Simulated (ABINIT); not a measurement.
# Completion of the band sum in GW: SnS2 (Berndtite-2T)

Aim: few bands, with and without a completion of the sum over empty states, for SnS2 (Berndtite-2T).

Method: PBEsol and many-body steps on it, plane waves, in ABINIT 10.8.3.

The database entry behind the starting cell differs from later determinations by our own check (c about 0.5 % short), so it need not match the best structure at ambient conditions.

### Step 1. Starting point

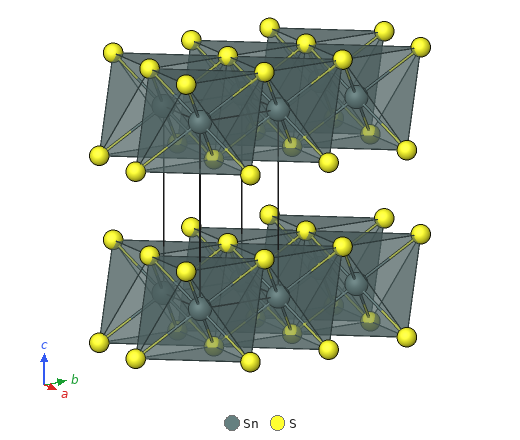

Start, viewed slightly off an axis; tin teal, sulfur yellow. 1×2×1 cells are drawn. Some periodic images of atoms are drawn too.

The cell and positions come from the Crystallography Open Database and are kept as given unless a step says otherwise.

### Step 2. Empty states on the mesh, 3×3×2 mesh, 114 bands

This step: ABINIT 10.8.3; DFT, PBEsol, plane waves, norm-conserving pseudopotentials.

The sums over transitions need many empty states on a uniform mesh; this step solves for them.

The input, run.abi:

```
acell 3*1.0 Angstrom
rprim 
  3.639000000016 -0.000000000004 0.000000000000
  -1.819500000005 3.151466444388 0.000000000000
  0.000000000000 0.000000000000 5.868000000000
ntypat 2
znucl 50 16
natom 3
typat 1 2 2
xred 
  0.000000000000 0.000000000000 0.000000000000
  0.333333333333 0.666666666667 0.250000000000
  0.666666666667 0.333333333333 0.750000000000
pp_dirpath "pseudos"
pseudos "Sn.upf, S.upf"
ecut 32
ngkpt 3 3 2
nshiftk 1
shiftk 0 0 0
kptopt 1
chksymbreak 0
irdden 1
istwfk *1
nband 114
prtvol 0
optdriver 6
gwr_task "HDIAGO"
paral_kgb 0
occopt 1
indata_prefix "in"
outdata_prefix "out"
tmpdata_prefix "tmp"
```

Command:

```
$ OMP_NUM_THREADS=1 mpirun -n 4 abinit run.abi > log
```

What it wrote:

```text
.Version 10.8.3 of ABINIT. v10.8.2 released Aug 2026.

 Symmetries : space group P-3 m 1 (#164); Bravais hP (primitive hexag.)
[... echo of the input left out ...]
== DATASET  1 ==================================================================
-   mpi_nproc: 4, omp_nthreads: 1 (-1 if OMP is not activated)

--- !DatasetInfo
iteration_state: {dtset: 1, }
dimensions: {natom: 3, nkpt: 6, mband: 114, nsppol: 1, nspinor: 1, nspden: 1, mpw: 3959, }
cutoff_energies: {ecut:  32.0, pawecutdg:  -1.0, }
[...]
Indirect band gap semiconductor
 Fundamental gap:     1.806 (eV)
   VBM:     3.750 (eV) at k: [ 0.0000E+00,  0.0000E+00,  0.0000E+00]
   CBM:     5.556 (eV) at k: [ 3.3333E-01,  0.0000E+00,  5.0000E-01]
 Direct gap:         1.845 (eV) at k: [ 0.0000E+00,  0.0000E+00,  0.0000E+00]

== END DATASET(S) ==============================================================
================================================================================

 -outvars: echo values of variables after computation  --------
           etotal      0.0000000000E+00
            nband         114
             nkpt           6
          spgroup         164
 [... the other variables as echoed above ...]

 Calculation completed.
```

The job ended after 90 s (4 MPI ranks of Arm Neoverse V1, shared host; peak memory 3.5 GiB).

This step gave:

| Property | Result |
| --- | --- |
| gap | 1.806 eV |
| k of the valence top | 0, 0, 0 |
| k of the conduction bottom | 0.3333, 0, 0.5 |
| least direct gap | 1.845 eV |
| k points computed | 6 |
| lowest point of the top converged band, above the valence top | 61.2473 eV |

On this mesh the gap is 1.806 eV.

The density comes from a self-consistent run that is not shown.

### Step 3. Screening, 3×3×2 mesh, 106 bands, screening to 152.4 eV

The RPA dielectric matrix is built and inverted for each q.

This step: RPA screening on PBEsol, plane waves, norm-conserving pseudopotentials.

Changes to run.abi since step 2:

```diff
@@ -21,10 +21,11 @@
 chksymbreak 0
-irdden 1
 istwfk *1
-nband 114
-prtvol 0
-optdriver 6
-gwr_task "HDIAGO"
-paral_kgb 0
 occopt 1
+irdwfk 1
+optdriver 3
+nband 106
+ecuteps 5.6
+inclvkb 2
+awtr 1
+symchi 1
 indata_prefix "in"
```

What it wrote:

```text
.Version 10.8.3 of ABINIT. v10.8.2 released Aug 2026.

 Symmetries : space group P-3 m 1 (#164); Bravais hP (primitive hexag.)
[... echo of the input left out ...]
== DATASET  1 ==================================================================
-   mpi_nproc: 4, omp_nthreads: 1 (-1 if OMP is not activated)

--- !DatasetInfo
iteration_state: {dtset: 1, }
dimensions: {natom: 3, nkpt: 6, mband: 106, nsppol: 1, nspinor: 1, nspden: 1, mpw: 3959, }
cutoff_energies: {ecut:  32.0, pawecutdg:  -1.0, }
electrons: {nelect:   2.60000000E+01, charge:   0.00000000E+00, occopt:   1.00000000E+00, tsmear:   1.00000000E-02, }

 SCREENING: Calculation of the susceptibility and dielectric matrices

 Based on a program developped by R.W. Godby, V. Olevano, G. Onida, and L. Reining.
 Incorporated in ABINIT by V. Olevano, G.-M. Rignanese, and M. Torrent.
.Using double precision arithmetic ; gwpc =  8

[... cell and pseudopotentials left out ...]
--------------------------------------------------------------------------------

 ==== K-mesh for the wavefunctions ====
 Number of points in the irreducible wedge :     6
[... list of points left out ...]
 Together with 12 symmetry operations and time-reversal symmetry
 yields    18 points in the full Brillouin Zone.

 ==== Q-mesh for the screening function ====
 Number of points in the irreducible wedge :     6
[... list of points left out ...]
 Together with 12 symmetry operations and time-reversal symmetry
 yields    18 points in the full Brillouin Zone.

 setmesh: FFT mesh size selected  =    24x   24x   40
          total number of points  =        23040

 vcoul_init : cutoff-mode = AUXILIARY_FUNCTION
 q-points for optical limit:   1
     1)      0.000010    0.000020    0.000030

- screening: taking advantage of time-reversal symmetry
- Maximum band index for partially occupied states nbvw = 13
- Remaining bands to be divided among processors   nbcw = 93
- Number of bands treated by each node ~23

 Number of electrons calculated from density =   26.0000; Expected =   26.0000
 average of density, n =  0.057252
 r_s =    1.6096
 omega_plasma =   23.0808 [eV]

 calculating chi0 at frequencies [eV] :
  1    0.000000E+00    0.000000E+00
  2    0.000000E+00    2.308084E+01

--------------------------------------------------------------------------------
  q-point number  1        q = ( 0.000000, 0.000000, 0.000000) [r.l.u.]
--------------------------------------------------------------------------------
[... chi0 elements left out ...]
 For q-point:  0.000010 0.000020 0.000030
  dielectric constant =  11.8257
  dielectric constant without local fields =  13.7176

  Average fulfillment of the sum rule on Im[epsilon] for q-point    1 :     74.89  [%]
[... wings left out ...]
  q-point number  2        q = ( 0.333333, 0.000000, 0.000000) [r.l.u.]
--------------------------------------------------------------------------------
[... chi0 elements left out ...]
  Average fulfillment of the sum rule on Im[epsilon] for q-point    2 :     82.37  [%]

 [... 4 further q-points ...]
```

Wall time 16 s (4 MPI ranks); peak memory 0.67 GiB.

This step gave:

| Property | Result |
| --- | --- |
| ε∞ with local fields, on this mesh, along the program's q direction | 11.83 |
| the same without local fields | 13.72 |
| plasma frequency | 23.08 eV |
| plane waves in the screening matrix | 287 |

Local fields lower ε∞ by 14 %. On a Γ-centred mesh this coarse the value itself is usually too large, while a short band sum pulls it down.

### Step 4. 106 bands

The self-energy is evaluated for the states that the input lists, and the levels follow from it, in one-shot runs by the linearised quasiparticle equation.

This step: G0W0 on PBEsol, plane waves, norm-conserving pseudopotentials.

Changes to run.abi since step 3:

```diff
@@ -24,8 +24,17 @@
 irdwfk 1
-optdriver 3
+optdriver 4
 nband 106
+gwcalctyp 0
+ecutsigx 32
+symsigma 1
+nkptgw 2
+kptgw 
+  0.0000000000 0.0000000000 0.0000000000
+  0.3333333333 0.0000000000 0.5000000000
+bdgw 
+  11 15
+  12 15
 ecuteps 5.6
-inclvkb 2
-awtr 1
-symchi 1
+irdscr 1
+ppmodel 1
 indata_prefix "in"
```

What it wrote:

```text
.Version 10.8.3 of ABINIT. v10.8.2 released Aug 2026.

 Symmetries : space group P-3 m 1 (#164); Bravais hP (primitive hexag.)
[... echo of the input left out ...]
== DATASET  1 ==================================================================
-   mpi_nproc: 4, omp_nthreads: 1 (-1 if OMP is not activated)

--- !DatasetInfo
iteration_state: {dtset: 1, }
dimensions: {natom: 3, nkpt: 6, mband: 106, nsppol: 1, nspinor: 1, nspden: 1, mpw: 3959, }
cutoff_energies: {ecut:  32.0, pawecutdg:  -1.0, }
electrons: {nelect:   2.60000000E+01, charge:   0.00000000E+00, occopt:   1.00000000E+00, tsmear:   1.00000000E-02, }

 SIGMA: Calculation of the GW corrections

 Based on a program developped by R.W. Godby, V. Olevano, G. Onida, and L. Reining.
 Incorporated in ABINIT by V. Olevano, G.-M. Rignanese, and M. Torrent.
.Using double precision arithmetic ; gwpc =  8

[... cell and pseudopotentials left out ...]
--------------------------------------------------------------------------------

 ==== K-mesh for the wavefunctions ====
 Number of points in the irreducible wedge :     6
[... list of points left out ...]
 Together with 12 symmetry operations and time-reversal symmetry
 yields    18 points in the full Brillouin Zone.

 ==== Q-mesh for screening function ====
 Number of points in the irreducible wedge :     6
[... list of points left out ...]
 Together with 12 symmetry operations and time-reversal symmetry
 yields    18 points in the full Brillouin Zone.

 vcoul_init : cutoff-mode = AUXILIARY_FUNCTION
 q-points for optical limit:   1
     1)      0.000010    0.000020    0.000030
 setmesh: FFT mesh size selected  =    32x   32x   60
          total number of points  =        61440

 Number of electrons calculated from density =   26.0000; Expected =   26.0000
 average of density, n =  0.057252
 r_s =    1.6096
 omega_plasma =   23.0808 [eV]

 === KS Band Gaps ===
  >>>> For spin  1
   Minimum direct gap =   1.8449 [eV], located at k-point      :   0.0000  0.0000  0.0000
   Fundamental gap    =   1.8059 [eV], Top of valence bands at :   0.0000  0.0000  0.0000
                                       Bottom of conduction at :   0.3333  0.0000  0.5000
 SIGMA fundamental parameters:
 PLASMON POLE MODEL  1
 number of plane-waves for SigmaX                 3959
 number of plane-waves for SigmaC and W            287
 number of plane-waves for wavefunctions          3959
 number of bands                                   106
 number of independent spin polarizations            1
 number of spinorial components                      1
 number of k-points in IBZ                           6
 number of q-points in IBZ                           6
 number of symmetry operations                      12
 number of k-points in BZ                           18
 number of q-points in BZ                           18
 number of frequencies for dSigma/dE                 9
 frequency step for dSigma/dE [eV]                0.25
 number of omega for Sigma on real axis              0
 max omega for Sigma on real axis  [eV]           0.00
 zcut for avoiding poles [eV]                     0.10

 EPSILON^-1 parameters (SCR file):
 dimension of the eps^-1 matrix on file            287
 dimension of the eps^-1 matrix used               287
 number of plane-waves for wavefunctions          3959
 number of bands                                   106
 number of q-points in IBZ                           6
 number of frequencies                               2
 number of real frequencies                          1
 number of imag frequencies                          1

 matrix elements of self-energy operator (all in [eV])

 Perturbative Calculation

--- !SelfEnergy_ee
iteration_state: {dtset: 1, }
kpoint     : [   0.000,    0.000,    0.000, ]
spin       : 1
KS_gap     :    1.845
QP_gap     :    2.676
Delta_QP_KS:    0.832
data: !SigmaeeData |
     Band     E0 <VxcDFT>   SigX SigC(E0)      Z dSigC/dE  Sig(E)    E-E0       E
       11   3.353 -13.412 -15.950   2.205   0.767  -0.304 -13.667  -0.256   3.098
       12   3.353 -13.412 -15.950   2.205   0.767  -0.304 -13.667  -0.256   3.098
       13   3.750 -13.333 -16.054   2.149   0.768  -0.301 -13.773  -0.440   3.310
       14   5.595 -12.676  -8.621  -3.561   0.793  -0.261 -12.284   0.391   5.986
       15   7.258 -10.749  -6.339  -3.987   0.805  -0.242 -10.409   0.340   7.599

--- !SelfEnergy_ee
iteration_state: {dtset: 1, }
kpoint     : [   0.333,    0.000,    0.500, ]
spin       : 1
KS_gap     :    2.362
QP_gap     :    3.042
Delta_QP_KS:    0.680
data: !SigmaeeData |
     Band     E0 <VxcDFT>   SigX SigC(E0)      Z dSigC/dE  Sig(E)    E-E0       E
       12   2.644 -12.517 -15.358   2.333   0.768  -0.302 -12.907  -0.391   2.253
       13   3.193 -13.144 -15.758   2.214   0.768  -0.303 -13.450  -0.306   2.887
       14   5.556 -12.438  -8.710  -3.256   0.791  -0.264 -12.065   0.373   5.929
       15   8.597 -10.822  -6.237  -4.110   0.800  -0.251 -10.442   0.380   8.977

== END DATASET(S) ==============================================================
================================================================================

 -outvars: echo values of variables after computation  --------
           etotal      0.0000000000E+00
            nband         106
             nkpt           6
          spgroup         164
 [... the other variables as echoed above ...]

 Calculation completed.
```

The job ended after 11 s (4 MPI ranks; peak memory 0.67 GiB).

Numbers from this step:

```
G0W0 gap on the points computed              : 2.619 eV
starting gap on the mesh                     : 1.806 eV
k of the valence top                         : 0, 0, 0
k of the conduction bottom                   : 0.3333, 0, 0.5
Z at the valence top                         : 0.768
Z at the conduction bottom                   : 0.791
least direct G0W0 gap on the computed points : 2.676 eV
```

The gap on the mesh goes from 1.81 eV to 2.62 eV, a correction of +0.81 eV.

### Step 5. Screening, 3×3×2 mesh, 21 bands, screening to 152.4 eV

This step: RPA screening on PBEsol, plane waves, norm-conserving pseudopotentials.

Changes to run.abi since step 4:

```diff
@@ -24,17 +24,8 @@
 irdwfk 1
-optdriver 4
-nband 106
-gwcalctyp 0
-ecutsigx 32
-symsigma 1
-nkptgw 2
-kptgw 
-  0.0000000000 0.0000000000 0.0000000000
-  0.3333333333 0.0000000000 0.5000000000
-bdgw 
-  11 15
-  12 15
+optdriver 3
+nband 21
 ecuteps 5.6
-irdscr 1
-ppmodel 1
+inclvkb 2
+awtr 1
+symchi 1
 indata_prefix "in"
```

What it wrote:

```text
.Version 10.8.3 of ABINIT. v10.8.2 released Aug 2026.

 Symmetries : space group P-3 m 1 (#164); Bravais hP (primitive hexag.)
[... echo of the input left out ...]
== DATASET  1 ==================================================================
-   mpi_nproc: 4, omp_nthreads: 1 (-1 if OMP is not activated)

--- !DatasetInfo
iteration_state: {dtset: 1, }
dimensions: {natom: 3, nkpt: 6, mband: 21, nsppol: 1, nspinor: 1, nspden: 1, mpw: 3959, }
cutoff_energies: {ecut:  32.0, pawecutdg:  -1.0, }
electrons: {nelect:   2.60000000E+01, charge:   0.00000000E+00, occopt:   1.00000000E+00, tsmear:   1.00000000E-02, }

 SCREENING: Calculation of the susceptibility and dielectric matrices

 Based on a program developped by R.W. Godby, V. Olevano, G. Onida, and L. Reining.
 Incorporated in ABINIT by V. Olevano, G.-M. Rignanese, and M. Torrent.
.Using double precision arithmetic ; gwpc =  8

[... cell and pseudopotentials left out ...]
--------------------------------------------------------------------------------

 ==== K-mesh for the wavefunctions ====
 Number of points in the irreducible wedge :     6
[... list of points left out ...]
 Together with 12 symmetry operations and time-reversal symmetry
 yields    18 points in the full Brillouin Zone.

 ==== Q-mesh for the screening function ====
 Number of points in the irreducible wedge :     6
[... list of points left out ...]
 Together with 12 symmetry operations and time-reversal symmetry
 yields    18 points in the full Brillouin Zone.

 setmesh: FFT mesh size selected  =    24x   24x   40
          total number of points  =        23040

 vcoul_init : cutoff-mode = AUXILIARY_FUNCTION
 q-points for optical limit:   1
     1)      0.000010    0.000020    0.000030

- screening: taking advantage of time-reversal symmetry
- Maximum band index for partially occupied states nbvw = 13
- Remaining bands to be divided among processors   nbcw = 8
- Number of bands treated by each node ~2

 Number of electrons calculated from density =   26.0000; Expected =   26.0000
 average of density, n =  0.057252
 r_s =    1.6096
 omega_plasma =   23.0808 [eV]

 calculating chi0 at frequencies [eV] :
  1    0.000000E+00    0.000000E+00
  2    0.000000E+00    2.308084E+01

--------------------------------------------------------------------------------
  q-point number  1        q = ( 0.000000, 0.000000, 0.000000) [r.l.u.]
--------------------------------------------------------------------------------
[... chi0 elements left out ...]
 For q-point:  0.000010 0.000020 0.000030
  dielectric constant =  11.4932
  dielectric constant without local fields =  13.4752

  Average fulfillment of the sum rule on Im[epsilon] for q-point    1 :     17.90  [%]
[... wings left out ...]
  q-point number  2        q = ( 0.333333, 0.000000, 0.000000) [r.l.u.]
--------------------------------------------------------------------------------
[... chi0 elements left out ...]
  Average fulfillment of the sum rule on Im[epsilon] for q-point    2 :     28.28  [%]

 [... 4 further q-points ...]
```

Run time: 3.8 s. Hardware: 4 MPI ranks; peak memory 0.46 GiB.

Numbers from this step:

* ε∞ with local fields, on this mesh, along the program's q direction: 11.49
* the same without local fields: 13.48
* plasma frequency: 23.08 eV
* plane waves in the screening matrix: 287

(Continued in part 2 of 2.)

[Paths, hosts, dates, memory and timing lines, banners, echoed tables and standing remarks are left out of the program output.]

[Logs are printed without paths, hosts, clocks, repeated set-up lines and the standing remarks that a program may print on its own settings, such as how far it seeks lower states.]

[Runs of the session that timed out or met a known fault of the program may be left out.]

[Hosts, paths, dates, database ids (printed as entryN), source tags and the programs' standing remarks are cut or masked in the printed files.]

[G0W0 gaps are taken among the corrected bands and points alone; a level outside them can change the order at an edge.]

[Where the unnamed code stands beside ABINIT at settings called matched, ABINIT's density can come from a denser mesh and the files from another edition; pairs whose starting gaps differed by over 0.03 eV were left out, so agreement reads better than it is.]
